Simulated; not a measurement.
## K2NiO2: parallel and opposed starts

A self-consistent run ends on one state, which hangs on the start. Several orders of K2NiO2 are therefore started and their energies compared.

Program: an electronic-structure code. Level of theory: LDA with U = 4.8 eV on Ni d; plane-wave spin-polarised DFT, collinear, default PAW files, self-consistent single point. Results are calculated unless marked as measured.

## 1. Set-up

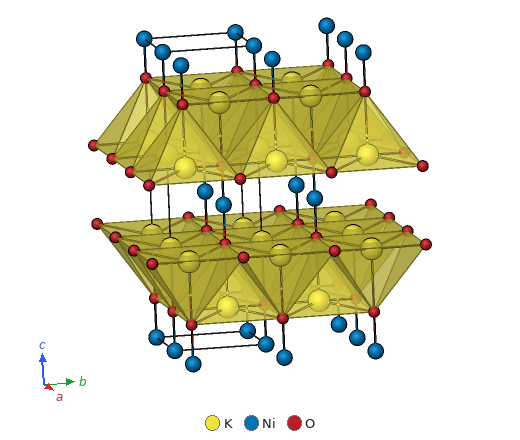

Start, viewed slightly off an axis; potassium yellow, nickel blue, oxygen red. 2×2×1 cells are drawn. This picture shows the conventional cell, with its axes. Some periodic images of atoms are drawn too.

## 2. Order 1, typed as ferro +

The first start has every moment pointing the same way.

input.yaml

```yaml
crystal:
  lattice:
    - [-1.9764, 1.9764, 6.4192]
    - [1.9764, -1.9764, 6.4192]
    - [1.9764, 1.9764, -6.4192]
  atoms:
    - { symbol: K, position: [0.6574, 0.6574, 0.0] }
    - { symbol: K, position: [0.3426, 0.3426, 0.0] }
    - { symbol: Ni, position: [0.0, 0.0, 0.0], spin: 2.0 }
    - { symbol: O, position: [0.8686, 0.8686, 0.0] }
    - { symbol: O, position: [0.1314, 0.1314, 0.0] }
magnetization:
  spin_polarized: true
kpoints:
  mp_grid: { grid: [12, 12, 12] }
hamiltonian:
  xc: lda
  hubbard:
    sites: [{ species: Ni, l: d, u_eff: 4.8 }]
    projectors: ortho-atomic
scf:
  occupations: { method: fermi_dirac, width: 0.05 }
checkpoint:
  write: ground.run
  compress: false
  write_wavefunctions: false
  write_every: 100000
```

Started as:

```console
dft run input.yaml --threads 4 --pin off --max-ram 8192MiB --backend cpu --events-out ev --progress --plain --runs-dir out
```

Numbers of over 12 decimals in the logs are rounded to 6 here.

Log:

```text
basis.fft_grid_basis auto: the FFT boxes are laid along the combinations [[1, 0, 1], [0, 1, 1], [0, 0, 1]] of the cell's own vectors, 3.953, 3.953 and 7.001 Å long. The dense box has 27×27×48 points. Along the cell's own vectors, as sized, it would have 48×48×48, 3.16 times as many. Of the 16 symmetry operations that the crystal satisfies within crystal.symmetry.tolerance (time reversal apart; of a slab, those that k [...]
Engine: dft, aarch64-unknown-linux-gnu
Pseudopotentials: kind: paw
Pseudopotential: K, paw, valence charge 9, recommended cutoff 420 eV (normal), K.paw
Pseudopotential: Ni, paw, valence charge 18, recommended cutoff 420 eV (normal), Ni.paw
Pseudopotential: O, paw, valence charge 6, recommended cutoff 420 eV (normal), O.paw
Functional definition: SPW92
  exchange = slater_x
  correlation = pw_c
Crystal: 5 atoms, lattice volume = 100.298 Å³
Basis set: ecut = 420 eV, 1977 PW (Γ), FFT grids on a1+a3, a2+a3, a3
Bands: 30, of which v1, the nominal top of the filled ones, is band 24 counted from 1 (23 counted from 0)
Symmetry: 16 space group operations
Space group: I4/mmm (ITA 139), of the structure as read, at distance tolerance 4.6e-5 Å
Magnetic group: BNS 139.531 (UNI 1191), of the structure as read, at distance tolerance 4.6e-5 Å
k-points: 163 of 1728
Non-local potential: K, projectors of the file, l = 0: 3, l = 1: 2, l = 2: 2
Non-local potential: Ni, projectors of the file, l = 0: 3, l = 1: 2, l = 2: 3, l = 3: 1
Non-local potential: O, projectors of the file, l = 0: 2, l = 1: 2, l = 2: 1
PAW form: soft (Blöchl's): semilocal exchange-correlation on the pseudo side does not see the compensation charge
PAW frozen core: K, regenerated for the run's functional, and the local potential with it (the file was generated under x = pbe(κ = 0.804, μ = 0.219515), c = pbe(β = 0.066725))
PAW frozen core: Ni, regenerated for the run's functional, and the local potential with it (the file was generated under x = pbe(κ = 0.804, μ = 0.219515), c = pbe(β = 0.066725))
PAW frozen core: O, regenerated for the run's functional, and the local potential with it (the file was generated under x = pbe(κ = 0.804, μ = 0.219515), c = pbe(β = 0.066725))
PAW one-centre angular grid: K, 110 points (default); XC on 64 Gauss nodes
PAW one-centre angular grid: Ni, 590 points (default); XC on 64 Gauss nodes
PAW one-centre angular grid: O, 110 points (default); XC on 64 Gauss nodes
Initial density: superposition of atomic densities (chi_scale 0.1, normalization cell, long waves kept (reshape's long-wave potential 0.05 eV rms))
Starting moments: Σ|m| = 2 μB on 1 of 5 sites
Initial wavefunctions: pseudopotential atomic-orbital guess
Functional: x = slater, c = lda
SCF iter   1: F=—  HF=-9876.157970 eV  |F-HF|=—  |Δ(HF+E_count)|=         —  Δρ=1.01e-1 (↑3.41e-2 ↓1.01e-1)  dr2=1.24e1  dr2_m=1.81e0  M=1.953 μB ∫|m|=2.127 μB  β_m=0.30  ethr=3.10e-3  ⟨swp⟩=8.7  Hψ=46429  notcnv=0
preconditioner: auto → Kerker (q_TF=auto, 2.413 Å⁻¹)  [metal: Δε(μ)=0.080 eV  Ē_g=12.351 eV  σ=0.050 eV  W_gap=0.37  n_scr=24 (ndim 8)  ℏωp=22.2 eV  f_vac=0.000  D(μ)=0.88/eV (n_scr^D=2)]
spin=Collinear: Kerker preconditioning applied to the charge; magnetization (m = ρ↑ − ρ↓) channel mixes plain (no charge-response kernel on spin).
SCF iter   2: F=—  HF=-9875.038615 eV  |F-HF|=—  |Δ(HF+E_count)|=    1.12e0  Δρ=4.78e-2 (↑2.65e-2 ↓4.78e-2)  dr2=2.86e0  dr2_m=3.47e-1  M=2.000 μB ∫|m|=2.251 μB  β_m=0.30  ethr=3.10e-3  ⟨swp⟩=3.0  Hψ=22748  notcnv=0  defer=326
preconditioner: auto → Resta (q_TF=auto, 2.413 Å⁻¹)  ε∞=4.2  [insulator: Δε(μ)=0.224 eV  Ē_g=12.355 eV  σ=0.050 eV  W_gap=0.65  n_scr=24 (ndim 8)  ℏωp=22.2 eV  f_vac=0.000  D(μ)=0.18/eV (n_scr^D=0)  ε∞_Penn≈4.2]
spin=Collinear: Resta preconditioning applied to the charge; magnetization (m = ρ↑ − ρ↓) channel mixes plain (no charge-response kernel on spin).
SCF iter   3: F=—  HF=-9874.964927 eV  |F-HF|=—  |Δ(HF+E_count)|=   7.37e-2  Δρ=3.17e-2 (↑1.20e-2 ↓3.17e-2)  dr2=8.48e-1  dr2_m=2.41e-1  M=2.000 μB ∫|m|=2.211 μB  β_m=0.30  ethr=3.10e-3  ⟨swp⟩=3.0  Hψ=18022  notcnv=0  defer=323
SCF iter   4: F=—  HF=-9874.927933 eV  |F-HF|=—  |Δ(HF+E_count)|=   3.70e-2  Δρ=1.65e-2 (↑1.01e-2 ↓1.65e-2)  dr2=2.25e-1  dr2_m=1.09e-1  M=2.000 μB ∫|m|=2.214 μB  β_m=1.00  ethr=1.77e-3  ⟨swp⟩=3.2  Hψ=18826  notcnv=0  defer=326
SCF iter   5: F=—  HF=-9874.972945 eV  |F-HF|=—  |Δ(HF+E_count)|=   4.50e-2  Δρ=3.64e-3 (↑3.64e-3 ↓3.41e-3)  dr2=2.49e-2  dr2_m=2.19e-3  M=2.000 μB ∫|m|=2.245 μB  β_m=0.30  ethr=4.68e-4  ⟨swp⟩=3.0  Hψ=19731  notcnv=0  defer=326
SCF iter   6: F=—  HF=-9875.029347 eV  |F-HF|=—  |Δ(HF+E_count)|=   5.64e-2  Δρ=1.25e-3 (↑1.22e-3 ↓1.25e-3)  dr2=3.43e-3  dr2_m=9.79e-4  M=2.000 μB ∫|m|=2.237 μB  β_m=1.00  ethr=5.18e-5  ⟨swp⟩=2.0  Hψ=17843  notcnv=0  defer=326
SCF iter   7: F=—  HF=-9875.060017 eV  |F-HF|=—  |Δ(HF+E_count)|=   3.07e-2  Δρ=1.03e-3 (↑6.64e-4 ↓1.03e-3)  dr2=2.90e-3  dr2_m=1.04e-4  M=2.000 μB ∫|m|=2.234 μB  β_m=1.00  ethr=7.16e-6  ⟨swp⟩=2.5  Hψ=15937  notcnv=0  defer=326
SCF iter   8: F=—  HF=-9875.077194 eV  |F-HF|=—  |Δ(HF+E_count)|=   1.72e-2  Δρ=1.31e-3 (↑3.05e-4 ↓1.31e-3)  dr2=1.64e-3  dr2_m=3.02e-4  M=2.000 μB ∫|m|=2.227 μB  β_m=0.30  ethr=6.04e-6  ⟨swp⟩=2.2  Hψ=15914  notcnv=0  defer=326
SCF iter   9: F=—  HF=-9875.086398 eV  |F-HF|=—  |Δ(HF+E_count)|=   9.20e-3  Δρ=7.94e-4 (↑2.84e-4 ↓7.94e-4)  dr2=1.07e-3  dr2_m=9.54e-5  M=2.000 μB ∫|m|=2.223 μB  β_m=1.00  ethr=3.42e-6  ⟨swp⟩=2.0  Hψ=13109  notcnv=0  defer=326
SCF iter  10: F=—  HF=-9875.091861 eV  |F-HF|=—  |Δ(HF+E_count)|=   5.46e-3  Δρ=7.73e-4 (↑4.18e-4 ↓7.73e-4)  dr2=1.43e-3  dr2_m=3.54e-5  M=2.000 μB ∫|m|=2.218 μB  β_m=1.00  ethr=2.24e-6  ⟨swp⟩=1.8  Hψ=10728  notcnv=0  defer=326
[...]
spin-set hold released at iteration 12 (site moments contracting): the magnetisation degrees of freedom join the quasi-Newton model from the next iteration; the mixer history was flushed
[...]
SCF 1 converged in 20 iterations: F = -9875.098867 eV  dr2 = 7.07e-10
  greatest PAW one-centre occupation: 1.002 electrons in one spin orbital (limit 2), on the Ni atom at site 2 (counted from 0), in its partial waves of l = 1
Symmetry: 8 space group operations
k-points: 280 of 1728
Initial density: read from a saved state, or passed on in memory by an earlier SCF of this step, an earlier step, the calling program or the single point that the run made first
Starting moments: Σ|m| = 2 μB on 1 of 5 sites; this step starts from the density that it was given
SCF iter   1: F=—  HF=-9874.521930 eV  |F-HF|=—  |Δ(HF+E_count)|=         —  Δρ=3.35e-2 (↑1.53e-5 ↓3.35e-2)  dr2=5.43e-1  dr2_m=2.58e-1  M=1.999 μB ∫|m|=2.189 μB  ethr=2.08e-6  ⟨swp⟩=1.3  Hψ=127557  notcnv=0
preconditioner: auto → Resta (q_TF=auto, 2.413 Å⁻¹)  ε∞=4.2  [insulator: Δε(μ)=0.255 eV  Ē_g=12.467 eV  σ=0.050 eV  W_gap=0.85  n_scr=24 (ndim 8)  ℏωp=22.2 eV  f_vac=0.095  D(μ)=0.10/eV (n_scr^D=0)  ε∞_Penn≈4.2]
spin=Collinear: Resta preconditioning applied to the charge; magnetization (m = ρ↑ − ρ↓) channel mixes plain (no charge-response kernel on spin).
SCF iter   2: F=—  HF=-9875.109748 eV  |F-HF|=—  |Δ(HF+E_count)|=         —  Δρ=8.76e-3 (↑2.54e-3 ↓8.76e-3)  dr2=1.15e-1  dr2_m=9.71e-3  M=2.000 μB ∫|m|=2.200 μB  ethr=2.08e-6  ⟨swp⟩=1.0  Hψ=84058  notcnv=0
SCF iter   3: F=—  HF=-9875.098881 eV  |F-HF|=—  |Δ(HF+E_count)|=   1.09e-2  Δρ=1.82e-4 (↑1.08e-4 ↓1.82e-4)  dr2=5.38e-5  dr2_m=2.00e-6  M=2.000 μB ∫|m|=2.204 μB  ethr=2.08e-6  ⟨swp⟩=1.0  Hψ=40657  notcnv=0
SCF iter   4: F=-9875.098867 eV  HF=-9875.098867 eV  |F-HF|=9.97e-10  |Δ(HF+E_count)|=   1.47e-5  Δρ=9.69e-7 (↑7.18e-7 ↓9.69e-7)  dr2=1.53e-9  dr2_m=9.12e-11  M=2.000 μB ∫|m|=2.204 μB  ethr=2.08e-10  ⟨swp⟩=2.0  Hψ=51767  notcnv=0
SCF iter   5: F=-9875.098867 eV  HF=-9875.098867 eV  |F-HF|=1.01e-9  |Δ(HF+E_count)|=  6.37e-11  Δρ=9.73e-7 (↑7.21e-7 ↓9.73e-7)  dr2=1.53e-9  dr2_m=9.23e-11  M=2.000 μB ∫|m|=2.204 μB  ethr=3.18e-12  ⟨swp⟩=1.4  Hψ=62644  notcnv=0
SCF 2 converged in 5 iterations: F = -9875.098867 eV  dr2 = 1.53e-9
SCF iter   1: F=—  HF=-9874.522711 eV  |F-HF|=—  |Δ(HF+E_count)|=         —  Δρ=3.36e-2 (↑7.56e-6 ↓3.36e-2)  dr2=5.45e-1  dr2_m=2.59e-1  M=2.000 μB ∫|m|=2.189 μB  ethr=2.08e-6  ⟨swp⟩=1.3  Hψ=126943  notcnv=0
preconditioner: auto → Resta (q_TF=auto, 2.413 Å⁻¹)  ε∞=4.2  [insulator: Δε(μ)=0.391 eV  Ē_g=12.467 eV  σ=0.050 eV  W_gap=0.94  n_scr=24 (ndim 8)  ℏωp=22.2 eV  f_vac=0.095  D(μ)=0.05/eV (n_scr^D=0)  ε∞_Penn≈4.2]
spin=Collinear: Resta preconditioning applied to the charge; magnetization (m = ρ↑ − ρ↓) channel mixes plain (no charge-response kernel on spin).
SCF iter   2: F=—  HF=-9875.107969 eV  |F-HF|=—  |Δ(HF+E_count)|=         —  Δρ=8.36e-3 (↑2.47e-3 ↓8.36e-3)  dr2=1.05e-1  dr2_m=8.76e-3  M=2.000 μB ∫|m|=2.200 μB  ethr=2.08e-6  ⟨swp⟩=1.0  Hψ=83613  notcnv=0
SCF iter   3: F=—  HF=-9875.098877 eV  |F-HF|=—  |Δ(HF+E_count)|=   9.09e-3  Δρ=1.90e-4 (↑1.08e-4 ↓1.90e-4)  dr2=5.21e-5  dr2_m=2.68e-6  M=2.000 μB ∫|m|=2.204 μB  ethr=2.08e-6  ⟨swp⟩=1.0  Hψ=40651  notcnv=0
SCF iter   4: F=-9875.098867 eV  HF=-9875.098867 eV  |F-HF|=6.69e-9  |Δ(HF+E_count)|=   1.04e-5  Δρ=1.50e-6 (↑1.44e-6 ↓1.50e-6)  dr2=7.82e-9  dr2_m=1.98e-10  M=2.000 μB ∫|m|=2.204 μB  ethr=2.08e-10  ⟨swp⟩=2.0  Hψ=51753  notcnv=0
SCF iter   5: F=-9875.098867 eV  HF=-9875.098867 eV  |F-HF|=6.78e-9  |Δ(HF+E_count)|=  6.73e-11  Δρ=1.51e-6 (↑1.45e-6 ↓1.51e-6)  dr2=7.92e-9  dr2_m=2.00e-10  M=2.000 μB ∫|m|=2.204 μB  ethr=1.63e-11  ⟨swp⟩=1.6  Hψ=60712  notcnv=0
SCF 3 converged in 5 iterations: F = -9875.098867 eV  dr2 = 7.92e-9
an SCF from another whole filling of 1 corrected shell (1 electron), with 8 of the crystal's symmetry operations given up (280 k-points in place of 163), reached no lower state that the run goes on to. This is no proof of a minimum. Whole fillings of corrected shells: 2 of 2 tried, 0 with no close
SCF converged after 20 iterations
Magnetization: 2.0000 μB (25.0000 up, 23.0000 down)
Absolute magnetization: 2.2037 μB (∫|ρ↑−ρ↓|, with the PAW one-centre terms)
Spin contamination: 0.0096 ħ² per cell (⟨S²⟩ above its minimum at these occupations)
Per-site moments (μB) at R_I (Å): [(0.00312988, 1.118481408), (0.00312988, 1.118481), (1.268700, 0.695873), (0.257224, 0.695873), (0.257224, 0.695873376)]
Free energy (F): -9875.098867 eV
Harris-Foulkes:  -9875.098867 eV  (|F-HF|=3.82e-11)
Internal energy: -9875.098867 eV  (E = F + TS)
E sigma→0 (E₀):  -9875.098867 eV
Fermi energy:    4.721173 eV
--- Per-component energies (eV) ---
  E_band       = -759.245374
  E_kinetic    = 1129.739192
  E_local      = -7488.172047  (includes V_loc(G=0)·N_el)
  E_nonlocal   = 766.155898
  E_hartree    = 3058.789310
  E_xc         = -492.965407
  E_vxc        = -619.653440  (∫ρ·V_xc dr)
  E_hubbard    = 1.704386  (on-site DFT+U / exact-exchange correction)
  E_vhub       = -16.916001  (the Hubbard potential's part of the band-sum identity)
  E_paw        = -3336.250707  (= ΣΔE_a)
  E_vpaw       = -647.982006  (= ΣTr[D̂ρ^β])
  E_aug_tail   = 0.005514  (compensation charges beyond the density's cutoff)
  E_ewald      = -3515.247970
  E_core_change = 1.142963  (= ΣΔE_core)
  E_smearing   = -0.000000  (= −TS)
  E_closure    = 0.000000  (closes the sum)
  Σ components = -9875.098867   (vs F -9875.098867, Δ=0.00e0)
Occupation matrices written to <dir>
```

It took 3.6 min on 4 threads of Arm Neoverse V2, shared host; peak memory 3.6 GiB.

Site moment by atom:

```tsv
atom	site moment (μB)
K1	0.00
K2	0.00
Ni3	1.27
O4	0.26
O5	0.26
```

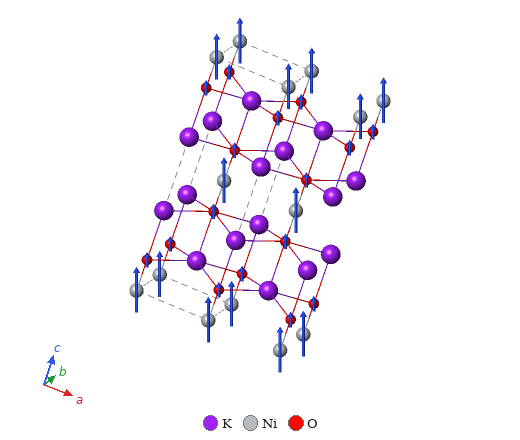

Site moment as arrows, the longest 1.27 μB. Up and down stand for the sign. Arrows give size and sign along the axis of quantisation, drawn up and down the page. Each arrow also spans its atom, so small moments look longer than they are. 2×1×1 conventional cells are drawn. Some periodic images of atoms are drawn too.

The run ends ferromagnetic, with moments up to 1.27 μB.

## 3. Start 2: antiferro q=(0,0,1/2) +−

Wavevectors q are in fractions of the reciprocal vectors of the first cell as typed.

Opposed moments come next; the k mesh has the same density, so that energies compare.

To compare like with like, the orbital state of the lowest run so far is carried over.

The cell is doubled to 10 atoms to hold this order.

input.yaml

```yaml
crystal:
  lattice:
    - [-1.9764, 1.9764, 6.4192]
    - [1.9764, -1.9764, 6.4192]
    - [3.9528, 3.9528, -12.8384]
  atoms:
    - { symbol: K, position: [0.6574, 0.6574, 0.0] }
    - { symbol: K, position: [0.6574, 0.6574, 0.5] }
    - { symbol: K, position: [0.3426, 0.3426, 0.0] }
    - { symbol: K, position: [0.3426, 0.3426, 0.5] }
    - { symbol: Ni, position: [0.0, 0.0, 0.0], spin: 2.0 }
    - { symbol: Ni, position: [0.0, 0.0, 0.5], spin: -2.0 }
    - { symbol: O, position: [0.8686, 0.8686, 0.0] }
    - { symbol: O, position: [0.8686, 0.8686, 0.5] }
    - { symbol: O, position: [0.1314, 0.1314, 0.0] }
    - { symbol: O, position: [0.1314, 0.1314, 0.5] }
magnetization:
  spin_polarized: true
kpoints:
  mp_grid: { grid: [12, 12, 6] }
hamiltonian:
  xc: lda
  hubbard:
    occupation_matrices:
      a2_more:
        matrix:
          - [0.8938, 0.0, 0.0, 0.0, 0.0]
          - [0.0, 0.9975, 0.0, 0.0, 0.0]
          - [0.0, 0.0, 0.9975, 0.0, 0.0]
          - [0.0, 0.0, 0.0, 0.9971, 0.0]
          - [0.0, 0.0, 0.0, 0.0, 0.9965]
      a2_less:
        matrix:
          - [0.8557, 0.0, 0.0, 0.0, 0.0]
          - [0.0, 0.3719, 0.0, 0.0, 0.0]
          - [0.0, 0.0, 0.3719, 0.0, 0.0]
          - [0.0, 0.0, 0.0, 0.9939, 0.0]
          - [0.0, 0.0, 0.0, 0.0, 0.9929]
    sites:
      - { site: 4, l: d, u_eff: 4.8, starting_ns: [{ spin: up, occupation_matrix: a2_more }, { spin: down, occupation_matrix: a2_less }] }
      - { site: 5, l: d, u_eff: 4.8, starting_ns: [{ spin: up, occupation_matrix: a2_less }, { spin: down, occupation_matrix: a2_more }] }
    projectors: ortho-atomic
scf:
  occupations: { method: fermi_dirac, width: 0.05 }
  lower_state_search: "off"
checkpoint:
  write: ground.run
  compress: false
  write_wavefunctions: false
  write_every: 100000
```

Log:

```text
[...]
Crystal: 10 atoms, lattice volume = 200.595 Å³
Basis set: ecut = 420 eV, 3927 PW (Γ), FFT grids on a1+a2+a3, a2, −a1+a2
Bands: 60, of which v1, the nominal top of the filled ones, is band 48 counted from 1 (47 counted from 0)
Symmetry: 8 space group operations
[...]
k-points: 154 of 864
[...]
Starting moments: Σ|m| = 4 μB on 2 of 10 sites
Starting magnetic order: antiferromagnet; a translation exchanges its spin sublattices: spin-degenerate at every k-point
[...]
SCF iter   1: F=—  HF=-19753.843888 eV  |F-HF|=—  |Δ(HF+E_count)|=         —  Δρ=6.49e-2 (↑6.49e-2 ↓6.49e-2)  dr2=1.82e1  dr2_m=2.35e0  M=0.000 μB ∫|m|=4.032 μB  β_m=0.30  ethr=3.10e-3  ⟨swp⟩=7.3  Hψ=36810  notcnv=0  defer=215
[...]
SCF iter  16: F=-19750.208977 eV  HF=-19750.208977 eV  |F-HF|=2.68e-9  |Δ(HF+E_count)|=   1.48e-7  Δρ=8.22e-7 (↑8.22e-7 ↓8.22e-7)  dr2=3.49e-9  dr2_m=1.35e-10  M=0.000 μB ∫|m|=4.377 μB  ethr=2.52e-11  ⟨swp⟩=1.0  Hψ=26104  notcnv=0
SCF 1 converged in 16 iterations: F = -19750.208977 eV  dr2 = 3.49e-9
[...]
SCF converged after 16 iterations
an eigenvalue changed by more than its tolerance at an iteration that met the thresholds in force, so the SCF went on 2 times, its first undamped step at iteration 14: the last check found none over its tolerance
Magnetization: 0.0000 μB (48.0000 up, 48.0000 down)
Absolute magnetization: 4.3765 μB (∫|ρ↑−ρ↓|, with the PAW one-centre terms)
[...]
Per-site moments (μB) at R_I (Å): [(0.00023478, 1.118481408), (-0.00023478, 1.118481408), (0.00023478, 1.118481), (-0.00023478, 1.118481), (1.273246, 0.695873), (-1.273246, 0.695873), (0.261025, 0.695873), (-0.261025, 0.695873), (0.261025, 0.695873376), (-0.261025, 0.695873)]
Free energy (F): -19750.208977 eV
[...]
Internal energy: -19750.208977 eV  (E = F + TS)
E sigma→0 (E₀):  -19750.208977 eV
Fermi energy:    4.669891 eV
[...]
--- Specified on-site occupations, and those of the state reported ---
  electrons in the specified blocks: 16.9374 specified, 16.9383 found
  site 4 (l=d) ↓: largest change of an orbital's occupation 0.0027; electrons 3.5863 specified, 3.5852 found; spectral distance 0.0030
  site 5 (l=d) ↑: largest change of an orbital's occupation 0.0027; electrons 3.5863 specified, 3.5852 found; spectral distance 0.0030
[...]
Occupation matrices written to <dir>
```

It took 46 s on 4 threads; peak memory 2.6 GiB; 3 min of CPU time.

Site moment by atom:

```tsv
atom	site moment (μB)
K1	0.00
K2	0.00
K3	0.00
K4	0.00
Ni5	1.27
Ni6	-1.27
O7	0.26
O8	-0.26
O9	0.26
O10	-0.26
```

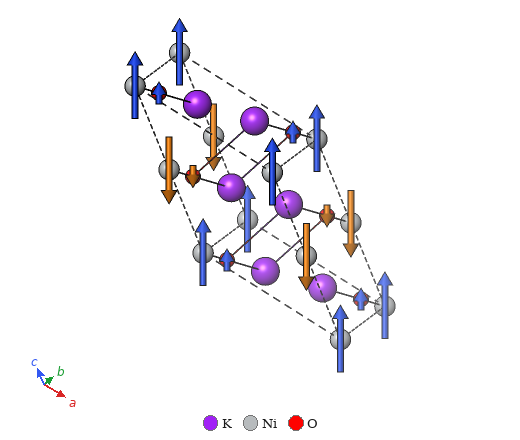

Site moment as arrows, the longest 1.27 μB. Up and down stand for the sign. Arrows give size and sign along the axis of quantisation, drawn up and down the page. Each arrow also spans its atom, so small moments look longer than they are. The two directions have two colours. Bonds to atoms that aren't drawn are left out. Some periodic images of atoms are drawn too.

The run ends antiferromagnetic, with moments up to 1.27 μB, 1.12 meV an atom below the first run in free energy.

(Part 1 of 2 ends here.)

[Logs and program files are shortened in this print: banners, set-up blocks, solver, clock and traceback lines can be left out without a mark of their own.]

[Logs are printed without paths, hosts, clocks, repeated set-up lines and the standing remarks that a program may print on its own settings, such as how far it seeks lower states.]

[Hosts, paths, dates, database ids (printed as entryN), source tags and the programs' standing remarks are cut or masked in the printed files.]

[Where a cell is said to come from a database of computed structures, the database is the Materials Project.]
